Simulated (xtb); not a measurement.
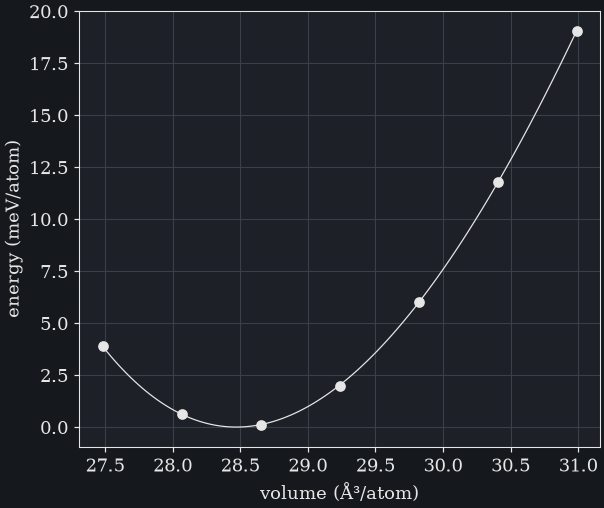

Plotted: energy against volume.

Method: interatomic potential or force field; energies at scaled volumes of the given cell, shape and fractions fixed, counted from the fit's minimum, third-order Birch-Murnaghan fit (xtb 6.7.1). All runs: no spin-orbit coupling.

### For which of these solids was it computed?
A. TlAgTe₂, I-4m2 (No. 119)
B. PbS₂, R-3m (No. 166)
C. TlFe₂S₂, I4/mmm (No. 139)

A, TlAgTe₂: energy from 0.11 meV/atom to 19.05 meV/atom, V0 28.47 Å³/atom, B0 33.4 GPa. The others give: TlFe₂S₂, energy from 0.08 meV/atom to 18.80 meV/atom, V0 18.8 Å³/atom, B0 63.9 GPa; PbS₂, energy from 0.00 meV/atom to 25.39 meV/atom, V0 26.21 Å³/atom, B0 27.2 GPa.

For PbS₂, limits of the calculation: periodic GFN-FF energy per atom depends on the supercell; shape and atomic fractions are frozen while scaling, which makes layered, chain and framework solids too stiff.

For TlAgTe₂, limits of the calculation: periodic GFN-FF energy per atom depends on the supercell; shape and atomic fractions are frozen while scaling, which makes layered, chain and framework solids too stiff.

For TlFe₂S₂, limits of the calculation: periodic GFN-FF energy per atom depends on the supercell; run without spin, though Fe often carries a moment; shape and atomic fractions are frozen while scaling, which makes layered, chain and framework solids too stiff.

Cost: 3 timed runs behind this needed 0.28 to 0.37 s of wall time each, on one thread of Arm Neoverse N1 or Intel Xeon 6975P-C (Granite Rapids). Launch command: `xtb POSCAR --gfnff --grad`. The hosts were shared with other jobs, which can slow a run.
